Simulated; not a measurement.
## Run report: RhS2, geometry relaxation (part 1 of 2)

RhS2 (12 atoms in the cell), computed with DFT, PBE, plane-wave PAW, default files, scalar-relativistic, frozen cores, no spin polarisation.

The structure derives from an entry of the Crystallography Open Database. It belongs to a series of runs on one base structure; here: ions relaxed at fixed cell. Figures and captions count atoms from 1; the log counts them from 0 in places.

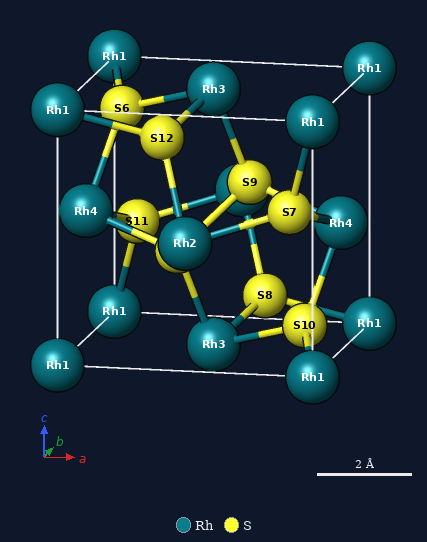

**Figure 1.** The input geometry (ball-and-stick view of the cell of the calculation, seen slightly off an axis; atoms are numbered from 1 in the order of the input).

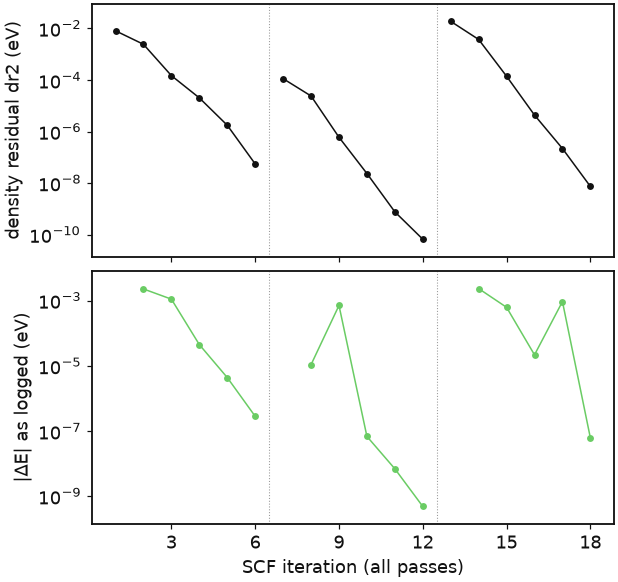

**Figure 2.** Convergence of the self-consistent field: density residual dr2 and size of the energy change against the SCF iteration. The dotted lines part the SCF passes of the relaxation: geometry steps, rejected trials and re-solves on a re-selected basis. The passes take 6, 6 and 6 iterations.

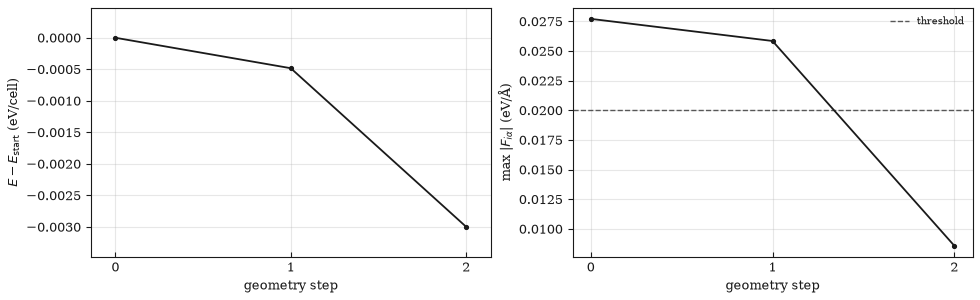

**Figure 3.** Progress of the relaxation, step by step (the first geometry is step 0 here and step 1 in the log).

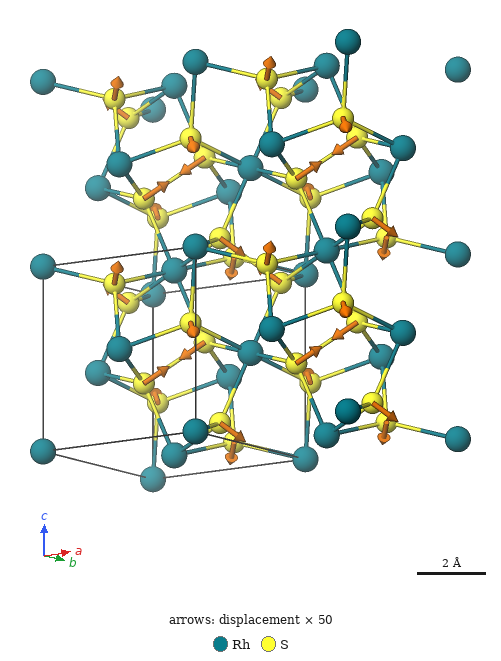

**Figure 4.** The starting structure with the displacements as orange arrows, magnified 50 times (ball-and-stick view of the cell of the calculation, repeated 2 × 1 × 2, seen at an oblique angle). After 2 geometry steps the energy has fallen by 3.0 meV per cell of the calculation. The largest force component goes from 0.028 to 0.0086 eV/Å. The largest moves, 0.019 Å, are those of 8 atoms (S5, S6, S7, S8 and others). Rh stays in place. The cell stays as it was. Among the contacts that change: S5–S9 2.238 → 2.200 Å, Rh1–S10 2.326 → 2.330 Å. The space group stays Pa-3 (No. 205). (Atoms are counted from 1 in the order of the input.)

The input that produced these results follows, with the program's output.

Input file
```yaml
crystal:
  lattice:
    - [5.57, 0.0, 0.0]
    - [0.0, 5.57, 0.0]
    - [0.0, 0.0, 5.57]
  atoms:
    - { symbol: Rh, position: [0.0, 0.0, 0.0] }
    - { symbol: Rh, position: [0.5, 0.0, 0.5] }
    - { symbol: Rh, position: [0.5, 0.5, 0.0] }
    - { symbol: Rh, position: [0.0, 0.5, 0.5] }
    - { symbol: S, position: [0.384, 0.384, 0.384] }
    - { symbol: S, position: [0.116, 0.616, 0.884] }
    - { symbol: S, position: [0.884, 0.116, 0.616] }
    - { symbol: S, position: [0.616, 0.884, 0.116] }
    - { symbol: S, position: [0.616, 0.616, 0.616] }
    - { symbol: S, position: [0.884, 0.384, 0.116] }
    - { symbol: S, position: [0.116, 0.884, 0.384] }
    - { symbol: S, position: [0.384, 0.116, 0.884] }
kpoints:
  mp_grid: { grid: [6, 6, 6] }
scf:
  occupations: { method: fermi_dirac, width: 0.05 }
hamiltonian:
  xc: pbe
  pseudopotentials: { kind: paw, frozen_core: stored }
output:
  forces: true
  stress: true
  populations: true
  efg: { quadrupole_moments_barn: { S: -0.0694 } }
relax:
  f_tol: 0.02
  max_steps: 60
```

Launch command:
```bash
dft run input.yaml --threads 1 --pin off --max-ram 3072MiB --backend cpu --events-out ev --progress --plain --runs-dir out
```

Output
```
Warning: output.stress: scf.convergence.dr2_threshold = 1e-7 eV (the SCF's general default) is looser than the 1.2e-9 eV advised for a printed stress (1e-10 eV for each atom of the cell: 12). What an SCF threshold leaves in a stress goes as its square root, and in the free energy as the threshold itself, and one threshold admits the most on a small cell: of the crystals measured, under no hybrid functional and no lock of the moments, on runs that ended without the residual-converged pass, on stresses that held no estimate of that error, the worst erred by over 100 MPa in a component at 1e-7 eV an atom and by under 5 at 1e-10. Every solve of this run answers to scf.convergence.dr2_threshold, and the tensor of one is reported: a single SCF on the reported geometry and on this run's grids (its basis.xc_grid and basis.ecutrho_ratio typed), with scf.convergence.dr2_threshold at 1.2e-9 eV or tighter, prints it and tightens no other solve. Else set scf.convergence.dr2_threshold to 1.2e-9 eV or tighter. The threshold is an SCF's pass mark: one that does not reach it within its budget of iterations ends unconverged, or closes short of it on a stop that the run arms, and scf.convergence.dr2_threshold's page says what that costs each kind of run
Rh: output.efg is read without spin–orbit coupling, which moves field gradients at and beside such atoms by some per cent and up to a factor of two; PAW files take it under magnetization.noncollinear and magnetization.spin_orbit
Engine: dft, x86_64-unknown-linux-gnu
Pseudopotentials: kind: paw
Pseudopotential: Rh, paw, valence charge 17, recommended cutoff 420 eV (normal), Rh.paw
Pseudopotential: S, paw, valence charge 6, recommended cutoff 420 eV (normal), S.paw
Functional definition: PBE
  parameter kappa = 0.804
  parameter beta = 0.06672455060314922
  exchange = pbe_x(kappa = kappa, mu = beta*pi^2/3)
  correlation = pbe_c(beta = beta)
Crystal: 12 atoms, lattice volume = 172.809 Å³
Basis set: ecut = 420 eV, 3407 PW (Γ), exchange–correlation on 80×80×80 points (8 copies of the dense FFT grid, shifted against one another)
Bands: 70, of which v1, the nominal top of the filled ones, is band 58 counted from 1 (57 counted from 0)
Symmetry: 24 space group operations
Space group: Pa-3 (ITA 205), of the structure as read, at distance tolerance 5.6e-5 Å
k-points: 24 of 216
Non-local potential: Rh, projectors of the file, l = 0: 3, l = 1: 2, l = 2: 2, l = 3: 1
Non-local potential: S, projectors of the file, l = 0: 2, l = 1: 2, l = 2: 2
PAW form: soft (Blöchl's): semilocal exchange-correlation on the pseudo side does not see the compensation charge
PAW one-centre angular grid: Rh, 590 points (default); XC on 64 Gauss nodes
PAW one-centre angular grid: S, 110 points (default); XC on 64 Gauss nodes
Initial density: superposition of atomic densities (neutral atoms: chi_scale 0, normalization atom), corrected by the library's trained network
Initial wavefunctions: pseudopotential atomic-orbital guess
Functional: x = pbe(κ = 0.804, μ = 0.2195149727645171), c = pbe(β = 0.06672455060314922)
SCF iter   1: F=—  HF=-32831.916563 eV  |F-HF|=—  |Δ(HF+E_count)|=         —  Δρ=3.49e-3  dr2=8.13e-3  ethr=1.77e-3  ⟨swp⟩=7.1  Hψ=6652  notcnv=0  defer=7
preconditioner: auto → Kerker (q_TF=auto, 2.553 Å⁻¹)  [metal: Δε(μ)=0.043 eV  Ē_g=8.613 eV  σ=0.050 eV  W_gap=0.21  n_scr=56 (ndim 8)  ℏωp=25.9 eV  f_vac=0.000  D(μ)=8.29/eV (n_scr^D=80)]
SCF iter   2: F=—  HF=-32831.914306 eV  |F-HF|=—  |Δ(HF+E_count)|=   2.26e-3  Δρ=1.73e-3  dr2=2.43e-3  ethr=7.01e-6  ⟨swp⟩=2.0  Hψ=2943  notcnv=0  defer=14
SCF iter   3: F=—  HF=-32831.915403 eV  |F-HF|=—  |Δ(HF+E_count)|=   1.10e-3  Δρ=3.90e-4  dr2=1.48e-4  ethr=2.09e-6  ⟨swp⟩=2.5  Hψ=3091  notcnv=0  defer=14
SCF iter   4: F=—  HF=-32831.915447 eV  |F-HF|=—  |Δ(HF+E_count)|=   4.45e-5  Δρ=1.18e-4  dr2=2.03e-5  ethr=1.28e-7  ⟨swp⟩=2.2  Hψ=2966  notcnv=0  defer=14
iter 5 did not close the SCF: its close was put off for the readings that it lacked (scf_convergence_deferred on its scf_iter line)
SCF iter   5: F=-32831.915452 eV  HF=-32831.915452 eV  |F-HF|=2.59e-7  |Δ(HF+E_count)|=   4.35e-6  Δρ=3.61e-5  dr2=1.76e-6  ethr=1.75e-8  ⟨swp⟩=2.3  Hψ=2681  notcnv=0  defer=14
SCF iter   6: F=-32831.915452 eV  HF=-32831.915452 eV  |F-HF|=2.44e-8  |Δ(HF+E_count)|=   2.82e-7  Δρ=6.94e-6  dr2=5.55e-8  ethr=1.52e-9  ⟨swp⟩=2.0  Hψ=5044  notcnv=0
SCF 1 converged in 6 iterations: F = -32831.915452 eV  dr2 = 5.55e-8
  greatest PAW one-centre occupation: 1.000 electrons in one spin orbital (limit 2), on the Rh atom at site 3 (counted from 0), in its partial waves of l = 0
relax step   1: F+E_penalty+E_count = -32831.91545211 eV  Δ(F+E_penalty+E_count) = +0.000e0 eV  max|allowed force component| = 2.772e-2 eV/Å  Δτ_max = 0.0000 Å  (6 SCF iters, dr2 threshold 1.00e-5 eV, accepted)
Initial density: handed on by an earlier stage of this run
Initial wavefunctions: those handed on with the density
iter 1 solved again at ethr=9.86e-8 eV; its pass at ethr=3.10e-3 eV (dr2=1.14e-4 eV) is discarded
SCF iter   1: F=—  HF=-32831.916651 eV  |F-HF|=—  |Δ(HF+E_count)|=         —  Δρ=2.67e-4  dr2=1.13e-4  ethr=9.86e-8  ⟨swp⟩=2.2  Hψ=4623  notcnv=0  defer=30
preconditioner: auto → Kerker (q_TF=auto, 2.553 Å⁻¹)  [metal: Δε(μ)=0.043 eV  Ē_g=8.616 eV  σ=0.050 eV  W_gap=0.21  n_scr=56 (ndim 8)  ℏωp=25.9 eV  f_vac=0.000  D(μ)=8.26/eV (n_scr^D=80)]
SCF iter   2: F=—  HF=-32831.916641 eV  |F-HF|=—  |Δ(HF+E_count)|=   1.08e-5  Δρ=1.25e-4  dr2=2.40e-5  ethr=9.75e-8  ⟨swp⟩=1.0  Hψ=1650  notcnv=0  defer=30
SCF iter   3: F=—  HF=-32831.915935 eV  |F-HF|=—  |Δ(HF+E_count)|=   7.06e-4  Δρ=1.96e-5  dr2=6.02e-7  ethr=2.07e-8  ⟨swp⟩=1.8  Hψ=2229  notcnv=0  defer=30
iter 4 did not close the SCF: its close was put off for the readings that it lacked (scf_convergence_deferred on its scf_iter line)
SCF iter   4: F=-32831.915935 eV  HF=-32831.915935 eV  |F-HF|=2.76e-9  |Δ(HF+E_count)|=   6.83e-8  Δρ=4.01e-6  dr2=2.36e-8  ethr=5.19e-10  ⟨swp⟩=2.2  Hψ=2740  notcnv=0  defer=30
iter 5 did not close the SCF: its close was put off for the readings that it lacked (scf_convergence_deferred on its scf_iter line)
SCF iter   5: F=-32831.915935 eV  HF=-32831.915935 eV  |F-HF|=3.49e-10  |Δ(HF+E_count)|=   6.94e-9  Δρ=7.85e-7  dr2=7.68e-10  ethr=2.03e-11  ⟨swp⟩=2.5  Hψ=3016  notcnv=0  defer=30
SCF iter   6: F=-32831.915935 eV  HF=-32831.915935 eV  |F-HF|=0.00e0  |Δ(HF+E_count)|=  4.87e-10  Δρ=2.03e-7  dr2=6.66e-11  ethr=1.00e-12  ⟨swp⟩=1.0  Hψ=4200  notcnv=0
SCF 2 converged in 6 iterations: F = -32831.915935 eV  dr2 = 6.66e-11
  greatest PAW one-centre occupation: 1.000 electrons in one spin orbital (limit 2), on the Rh atom at site 1 (counted from 0), in its partial waves of l = 0
relax step   2: F+E_penalty+E_count = -32831.91593452 eV  Δ(F+E_penalty+E_count) = -4.824e-4 eV  max|allowed force component| = 2.585e-2 eV/Å  Δτ_max = 0.0013 Å  (6 SCF iters, accepted)
SCF iter   1: F=—  HF=-32831.922340 eV  |F-HF|=—  |Δ(HF+E_count)|=         —  Δρ=3.47e-3  dr2=1.89e-2  ethr=1.85e-4  ⟨swp⟩=3.0  Hψ=3768  notcnv=0  defer=30
preconditioner: auto → Kerker (q_TF=auto, 2.553 Å⁻¹)  [metal: Δε(μ)=0.049 eV  Ē_g=8.649 eV  σ=0.050 eV  W_gap=0.23  n_scr=56 (ndim 8)  ℏωp=25.9 eV  f_vac=0.000  D(μ)=7.50/eV (n_scr^D=80)]
SCF iter   2: F=—  HF=-32831.920016 eV  |F-HF|=—  |Δ(HF+E_count)|=   2.32e-3  Δρ=1.60e-3  dr2=3.75e-3  ethr=1.63e-5  ⟨swp⟩=1.0  Hψ=1944  notcnv=0  defer=30
SCF iter   3: F=—  HF=-32831.919398 eV  |F-HF|=—  |Δ(HF+E_count)|=   6.18e-4  Δρ=2.85e-4  dr2=1.40e-4  ethr=3.24e-6  ⟨swp⟩=1.2  Hψ=1762  notcnv=0  defer=30
SCF iter   4: F=—  HF=-32831.919377 eV  |F-HF|=—  |Δ(HF+E_count)|=   2.16e-5  Δρ=6.43e-5  dr2=4.36e-6  ethr=1.21e-7  ⟨swp⟩=2.4  Hψ=2562  notcnv=0  defer=30
SCF iter   5: F=—  HF=-32831.918450 eV  |F-HF|=—  |Δ(HF+E_count)|=   9.26e-4  Δρ=1.25e-5  dr2=2.20e-7  ethr=3.76e-9  ⟨swp⟩=2.2  Hψ=2657  notcnv=0  defer=30
SCF iter   6: F=-32831.918450 eV  HF=-32831.918450 eV  |F-HF|=2.71e-9  |Δ(HF+E_count)|=   6.14e-8  Δρ=2.24e-6  dr2=7.44e-9  ethr=8.62e-11  ⟨swp⟩=4.0  Hψ=5398  notcnv=0
SCF 3 converged in 6 iterations: F = -32831.918450 eV  dr2 = 7.44e-9
  greatest PAW one-centre occupation: 1.000 electrons in one spin orbital (limit 2), on the Rh atom at site 2 (counted from 0), in its partial waves of l = 0
relax step   3: F+E_penalty+E_count = -32831.91845043 eV  Δ(F+E_penalty+E_count) = -2.516e-3 eV  max|allowed force component| = 8.583e-3 eV/Å  Δτ_max = 0.0179 Å  (6 SCF iters, accepted)
NSCF: frozen V_eff on 24 k-points
the band table was solved once a step of the walk had ended and its energy, with any forces and stress, was formed, with the checks that follow a solve (6694 applications of the Hamiltonian). They found nothing against the state; the energy, forces and stress were not computed again (output.eigenvalues in the input reference)
SCF converged after 6 iterations
Free energy (F): -32831.918450 eV
Harris-Foulkes:  -32831.918450 eV  (|F-HF|=2.71e-9)
Internal energy: -32831.854828 eV  (E = F + TS)
E sigma→0 (E₀):  -32831.886639 eV
Entropy (-TS):   -0.063622 eV (-5.302 meV/atom)
Fermi energy:    15.348319 eV
```

Run time: the run behind this (12 atoms in its input) took 68 s of wall time on one thread of Intel Xeon Platinum 8259CL (Skylake/Cascade Lake), with a peak memory of 0.62 GiB. The host was shared, so the time is rough. The program was a development build.
